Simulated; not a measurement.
# Quasiparticle gap of SnSe (Pnma)

Wanted: the gap of SnSe (Pnma) with a many-body correction, and the time that it takes.

Calculated with an electronic-structure code; PBE, then G0W0 on it, plane waves, PAW.

**Experimental background.**

- Gap 1.07 eV: lowest direct transition E1, y-polarised, valley on Gamma-Y (PR value); photoreflectance, Aspnes fit; 20 K; bulk crystal (exfoliated Bridgman single crystal) (“Linear dichroism of the optical properties of SnS and SnSe van der Waals crystals”, 2024, arxiv:2409.17412).

- Gap 0.8 eV: indirect optical gap from linear fit of optical conductivity (2D indirect-gap form, phonon energy neglected); optical reflectance, Kramers-Kronig; 300 K; bulk crystal (Bridgman single crystal, freshly cleaved, unintentionally p-type) (“Quasi-two-dimensional thermoelectricity in SnSe”, 2018, arxiv:1802.08069).

- Gap 0.923 eV: experimental band gap quoted from earlier work; bulk crystal (literature SnSe) (quoted in “Giant Seebeck effect in Ge-doped SnSe”, 2016, pmc:4890000).

- Gap 0.89 eV: fundamental indirect gap at room temperature; optical absorption; 300 K; bulk crystal (exfoliated Bridgman single crystal) (“Linear dichroism of the optical properties of SnS and SnSe van der Waals crystals”, 2024, arxiv:2409.17412).

- Gap 0.86 eV: band gap at room temperature, lower end of reported range; earlier reports; 300 K; bulk crystal (quoted in “Direct observation of double valence-band extrema and anisotropic effective masses of the thermoelectric material SnSe”, 2017, arxiv:1712.09198).

This is a selection; 1 further report is not listed.

Report form: the programs' logs are mostly left out.

## 1. The structure

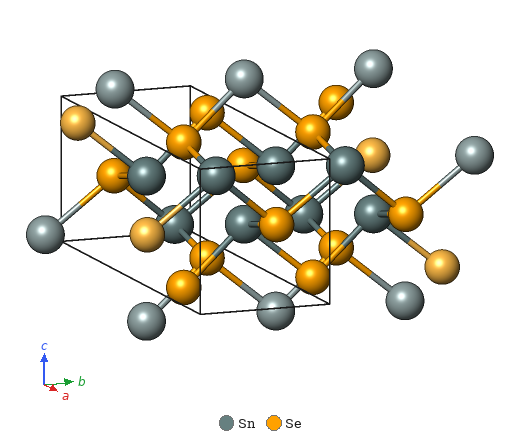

The starting structure, seen slightly off an axis (tin teal, selenium orange). 1×2×1 cells are drawn. Some periodic images of atoms are drawn too.

Structure file:

```cif
data_structure
_symmetry_space_group_name_H-M 'Pnma'
_symmetry_Int_Tables_number 62
_cell_length_a 11.5022
_cell_length_b 4.1540
_cell_length_c 4.4445
_cell_angle_alpha 90.000
_cell_angle_beta 90.000
_cell_angle_gamma 90.000
_cell_volume 212.36
loop_
_atom_site_label
_atom_site_type_symbol
_atom_site_symmetry_multiplicity
_atom_site_Wyckoff_symbol
_atom_site_fract_x
_atom_site_fract_y
_atom_site_fract_z
_atom_site_occupancy
Sn1 Sn 4 c 0.61879 0.75000 0.37655 1
Se1 Se 4 c 0.14855 0.25000 0.50918 1
```

The start is a cell given as: measured lattice (from a paper), with positions from the Materials Project. The default PAW set here is soft_2. Its files were made with PBE.

## 2. Relaxing the structure

The structure is relaxed first.

This step: DFT, PBE, plane waves, PAW.

Input file input.yaml:

```yaml
crystal:
  lattice:
    - [11.5022, 0.0, 0.0]
    - [0.0, 4.154, 0.0]
    - [0.0, 0.0, 4.4445]
  atoms:
    - { symbol: Sn, position: [0.61878685, 0.75, 0.3765543] }
    - { symbol: Sn, position: [0.88121315, 0.25, 0.8765543] }
    - { symbol: Sn, position: [0.38121315, 0.25, 0.6234457] }
    - { symbol: Sn, position: [0.11878685, 0.75, 0.1234457] }
    - { symbol: Se, position: [0.14855303, 0.25, 0.5091818] }
    - { symbol: Se, position: [0.64855303, 0.25, 0.9908182] }
    - { symbol: Se, position: [0.35144697, 0.75, 0.0091818] }
    - { symbol: Se, position: [0.85144697, 0.75, 0.4908182] }
kpoints:
  mp_grid: { grid: [2, 6, 4] }
hamiltonian:
  xc: pbe
scf:
  occupations: { method: fermi_dirac, width: 0.02 }
relax:
  f_tol: 0.02
  max_steps: 60
```

On the command line:

```bash
$ dft run input.yaml --threads 3 --pin off --max-ram 92160MiB --backend cuda --events-out ev --progress --plain --runs-dir out --devices 1 --max-vram 13GiB
```

Elapsed: 6.9 s, on 1 × NVIDIA H100 80GB HBM3 (shared by 6 runs) with 3 threads of AMD EPYC 7R13 (Zen 3), shared host; peak memory 1 GiB; 12 s of CPU time.

Step by step:

```csv
step,energy less that of the first step (eV),largest force component (eV/Å)
1,0.0000,0.5363
2,-0.0530,0.5107
3,-0.1834,0.1315
4,-0.1907,0.0522
5,-0.1925,0.0104
```

Forces are held to the 8 operations that the run works with; a distortion that breaks them can't arise in this run.

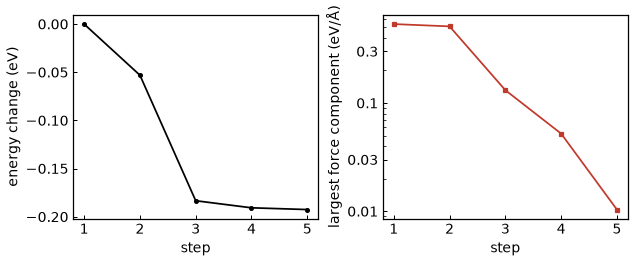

Energy and largest force along the relaxation.

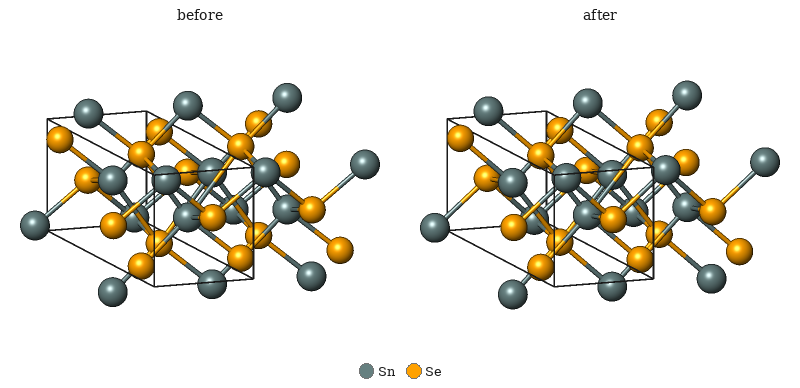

The structure before and after the relaxation, drawn at the same scale.

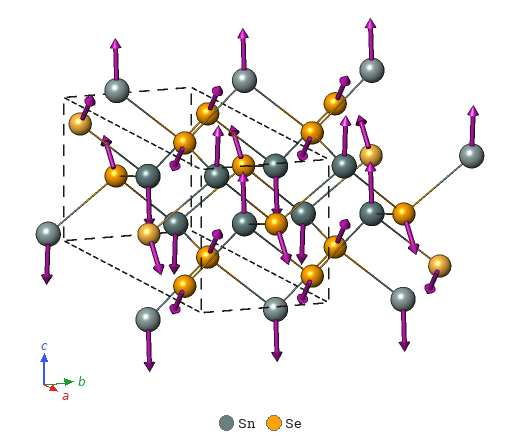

Displacements in the relaxation, exaggerated; the longest in the cell stands for 0.09 Å. 1×2×1 cells are drawn. Some periodic images of atoms are drawn too.

The atoms that moved most (Å):

```csv
atom,dx,dy,dz,length
Sn3,0.008,0.000,-0.093,0.094
Sn1,-0.008,0.000,0.093,0.094
Sn4,-0.008,0.000,-0.093,0.094
Sn2,0.008,0.000,0.093,0.094
Se7,0.060,0.000,0.062,0.086
Se5,-0.060,0.000,0.062,0.086
Se6,-0.060,0.000,-0.062,0.086
Se8,0.060,0.000,-0.062,0.086
```

## 3. Bands along the symmetry lines

Levels along a band path and on the mesh show where this functional puts the band edges.

Input file input.yaml:

```yaml
crystal:
  lattice:
    - [11.5022, 0.0, 0.0]
    - [0.0, 4.154, 0.0]
    - [0.0, 0.0, 4.4445]
  atoms:
    - { symbol: Sn, position: [0.6180906623, 0.75, 0.397535038] }
    - { symbol: Sn, position: [0.8819093377, 0.25, 0.897535038] }
    - { symbol: Sn, position: [0.3819093377, 0.25, 0.602464962] }
    - { symbol: Sn, position: [0.1180906623, 0.75, 0.102464962] }
    - { symbol: Se, position: [0.1433532693, 0.25, 0.5232051378] }
    - { symbol: Se, position: [0.6433532693, 0.25, 0.9767948622] }
    - { symbol: Se, position: [0.3566467307, 0.75, 0.0232051378] }
    - { symbol: Se, position: [0.8566467307, 0.75, 0.4767948622] }
kpoints:
  mp_grid: { grid: [2, 6, 6] }
  band_path:
    path:
      - [[0.0, 0.0, 0.0], [0.5, 0.0, 0.0], [0.5, 0.5, 0.0], [0.0, 0.5, 0.0], [0.0, 0.0, 0.0], [0.0, 0.0, 0.5], [0.5, 0.0, 0.5], [0.5, 0.5, 0.5], [0.0, 0.5, 0.5], [0.0, 0.0, 0.5]]
      - [[0.5, 0.0, 0.0], [0.5, 0.0, 0.5]]
      - [[0.0, 0.5, 0.0], [0.0, 0.5, 0.5]]
      - [[0.5, 0.5, 0.0], [0.5, 0.5, 0.5]]
    npoints: 10
hamiltonian:
  xc: pbe
scf:
  occupations: { method: fermi_dirac, width: 0.02 }
  n_extra_bands: 6
output:
  eigenvalues: true
  forces: true
  stress: true
  write_density: true
  write_potential: true
  elf: true
  volumetric_format: npy
```

It took 7.3 s on 1 × NVIDIA H100 80GB HBM3 (shared by 6 runs) with 3 threads; peak memory 1.2 GiB; 11 s of CPU time.

This step gave:

| Item | Value |
| --- | --- |
| pressure | 2.089 GPa |
| filled bands | 60 |
| gap | 0.4534 eV |
| valence top at | k = (0.000, 0.000, 0.350) |
| conduction bottom at | k = (0.000, 0.333, 0.000) |
| least direct gap | 0.6544 eV |

Over mesh and path the gap is 0.453 eV, from k = (0.000, 0.000, 0.350) to k = (0.000, 0.333, 0.000). The least direct gap found is 0.654 eV, at k = (0.000, 0.333, 0.000).

Electronic bands along the path, in eV, zero at the top of the highest nominally filled band:

```csv
point,band 57,band 58,band 59,band 60,band 61,band 62,band 63,band 64
Γ,-1.59,-1.26,-0.78,-0.57,0.61,2.86,3.05,3.06
X,-1.88,-1.88,-0.61,-0.61,2.54,2.54,2.69,2.69
S,-1.04,-1.04,-1.04,-1.04,1.36,1.36,1.36,1.36
Y,-1.03,-1.03,-0.80,-0.80,0.92,0.92,1.30,1.30
Γ,-1.59,-1.26,-0.78,-0.57,0.61,2.86,3.05,3.06
Z,-0.82,-0.82,-0.25,-0.25,1.22,1.22,1.57,1.57
U,-0.48,-0.48,-0.24,-0.24,1.17,1.17,1.62,1.62
R,-1.60,-1.60,-1.60,-1.60,2.41,2.41,2.41,2.41
T,-2.37,-2.37,-1.49,-1.49,2.58,2.58,3.00,3.00
Z,-0.82,-0.82,-0.25,-0.25,1.22,1.22,1.57,1.57
jump to X,-1.88,-1.88,-0.61,-0.61,2.54,2.54,2.69,2.69
U,-0.48,-0.48,-0.24,-0.24,1.17,1.17,1.62,1.62
jump to Y,-1.03,-1.03,-0.80,-0.80,0.92,0.92,1.30,1.30
T,-2.37,-2.37,-1.49,-1.49,2.58,2.58,3.00,3.00
jump to S,-1.04,-1.04,-1.04,-1.04,1.36,1.36,1.36,1.36
R,-1.60,-1.60,-1.60,-1.60,2.41,2.41,2.41,2.41
```

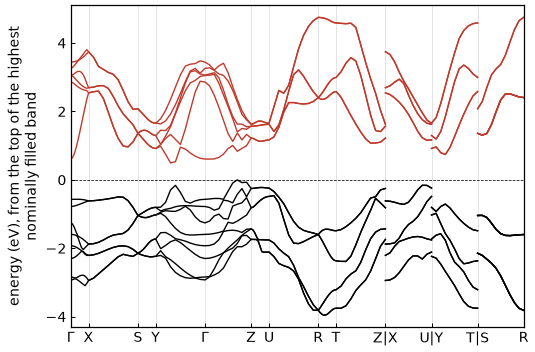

Electronic bands along the path; lines of filled and empty bands in two colours.

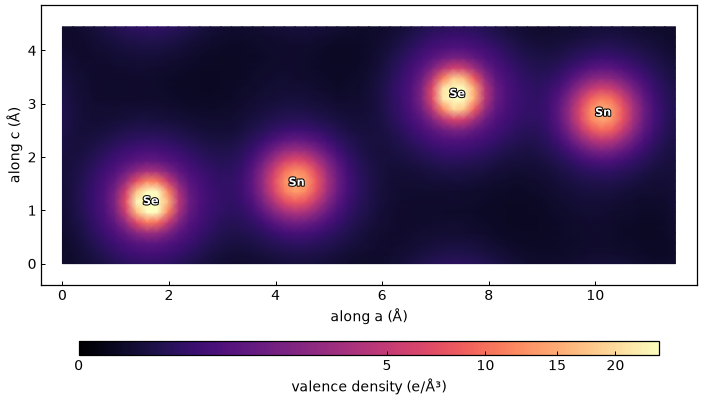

Valence density in the ac plane at fractional y = 0.250, with atoms of Sn and Se within 0.2 Å of it. It is the smooth field of the valence electrons, not physical close to the nuclei. The map starts off the cell's origin, so that atoms lie inside it. The colour scale is stretched toward low values.

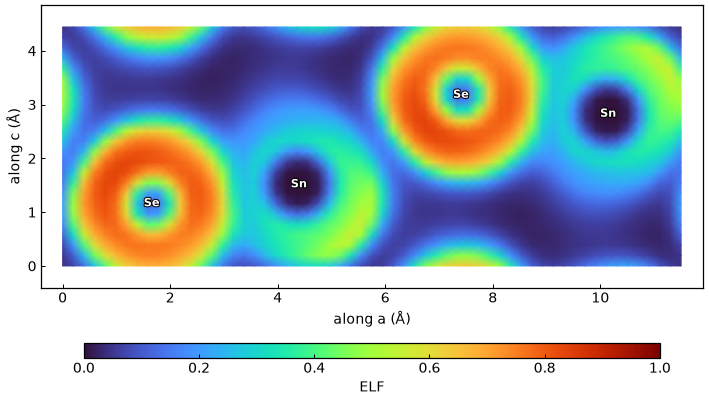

ELF in the ac plane at fractional y = 0.250, with atoms of Sn and Se within 0.2 Å of it. It is the smooth field of the valence electrons, not physical close to the nuclei. The map starts off the cell's origin, so that atoms lie inside it.

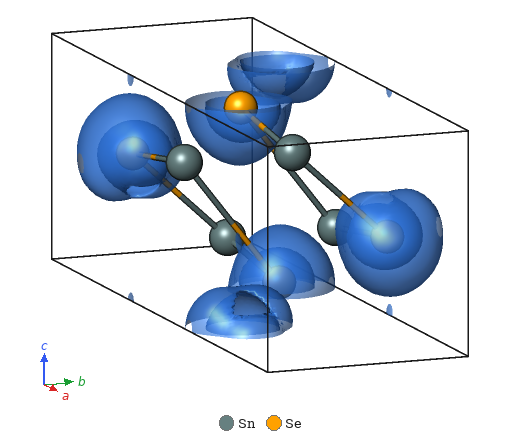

Surface of ELF = 0.76.

## 4. The quasiparticle correction

G0W0 replaces the xc potential by a self-energy built once from the orbitals of the start. Levels are corrected in the window of bands that the input names, at points of the mesh.

This step: G0W0 on PBE, plane waves, PAW.

input.yaml, the sections that differ from step 3:

```yaml
kpoints:
  mp_grid: { grid: [2, 4, 4] }
scf:
  occupations: { method: fixed }
gw:
  n_empty_bands: 975
  ecut_chi: 160.0
  qp_bands: [v2, c2]
  qp_kpoints: band_edges
  screening: { model: contour_deformation }
# crystal, hamiltonian: as in step 3
# output: removed
```

Elapsed: 1.7 min, on 1 × NVIDIA H100 80GB HBM3 (shared by 6 runs) with 3 threads; peak memory 5.1 GiB.

This step gave:

```yaml
bands_summed: 1035
rpa_eps_infinity_on_this_mesh_eigenvalues: 15.43, 16.81, 25.16
plane_waves_in_the_screening_matrix: 1003
q_points_in_the_mesh: 32
g0w0_gap_over_the_corrected_points: 1.152 eV
k_of_the_valence_top: 0, 0, -0.5
k_of_the_conduction_bottom: 0, 0, 0
starting_gap_on_the_mesh: 0.8500 eV
z_at_the_valence_top: 0.7572
z_at_the_conduction_bottom: 0.7724
least_direct_g0w0_gap_over_the_corrected_points: 1.543 eV
```

Over 12 of 18 irreducible mesh points the G0W0 gap is 1.152 eV, from k = (0.000, 0.000, -0.500) to k = Γ. The PBE gap of this run on the mesh is 0.850 eV. Other states bound it: the two that bound the G0W0 gap lie 0.862 eV apart in PBE, so state for state the correction is 1.152 − 0.862 = +0.290 eV, while gap against gap it is 1.152 − 0.850 = +0.302 eV. The start of this run differs from the step before in mesh (2×6×6 and 2×4×4).

Labels follow the order of the start: v1 is the top filled band, c1 the lowest empty one; levels that stay degenerate share a row, the window can cut a multiplet, doubted levels are not marked in this list, bands outside the window were not corrected, and the list may be a part of the corrected levels. Levels before and after the correction, in eV, zero at the valence-band top of each column:

```csv
,conduction bottom,valence top
Kohn-Sham,0.85,0.00
G0W0,1.15,0.00
```

```csv
,level,occupation,energy (eV)
Kohn-Sham,Γ v2,2,-0.540
Kohn-Sham,Γ v1,2,-0.331
Kohn-Sham,Γ c1,0,0.850
Kohn-Sham,Γ c2,0,3.103
Kohn-Sham,(0 0 -0.5) v2-v1,2,-0.012
Kohn-Sham,(0 0 -0.5) c1-c2,0,1.465
G0W0,Γ v2,2,-0.604
G0W0,Γ v1,2,-0.391
G0W0,Γ c1,0,1.152
G0W0,Γ c2,0,3.493
G0W0,(0 0 -0.5) v2-v1,2,0.000
G0W0,(0 0 -0.5) c1-c2,0,1.768
```

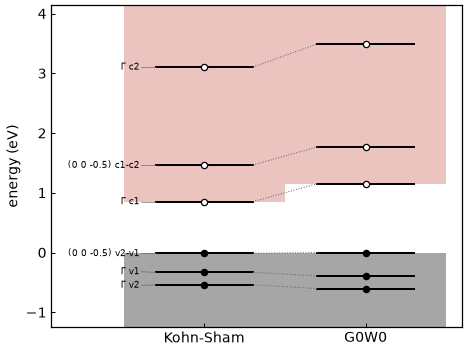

Levels before and after the correction. Shaded: valence and conduction bands. Filled marks are occupied levels, open marks empty ones.

The parts of the quasiparticle energy for the two states that bound the G0W0 gap, in eV on the run's own scale (QP = start + Σx + Σc − Vxc, with Σc at the quasiparticle energy):

```csv
edge,k,band,start,Σx,Σc,Vxc,Z,QP
valence top,"(0.000, 0.000, -0.500)",59,8.881,−15.000,0.195,−14.349,0.757,8.426
conduction bottom,Γ,61,9.743,−8.558,−3.387,−11.780,0.772,9.578
```

(Part 1 of 2 ends here.)

[Paths, hosts, dates, memory and timing lines, banners, echoed tables and standing remarks are left out of the program output.]

[Logs are printed without paths, hosts, clocks, repeated set-up lines and the standing remarks that a program may print on its own settings, such as how far it seeks lower states.]

[Runs of the session that timed out or met a known fault of the program may be left out.]

[Cells called generated may have been cut or substituted from an entry of the Crystallography Open Database or the Materials Project.]

[Hosts, paths, dates, database ids (printed as entryN), source tags and the programs' standing remarks are cut or masked in the printed files.]

[Where an RPA ε∞ is given, it is that of the G0W0 mesh and is not shown converged in it. Names of k-points follow the symmetry that the program found, which can be lower than the space group named. Band edges on a path are those of the sampled points; other points can move an edge, and change direct to indirect where valleys lie close.]

[Hybrid gaps are those of their k-mesh and are not shown converged in it.]
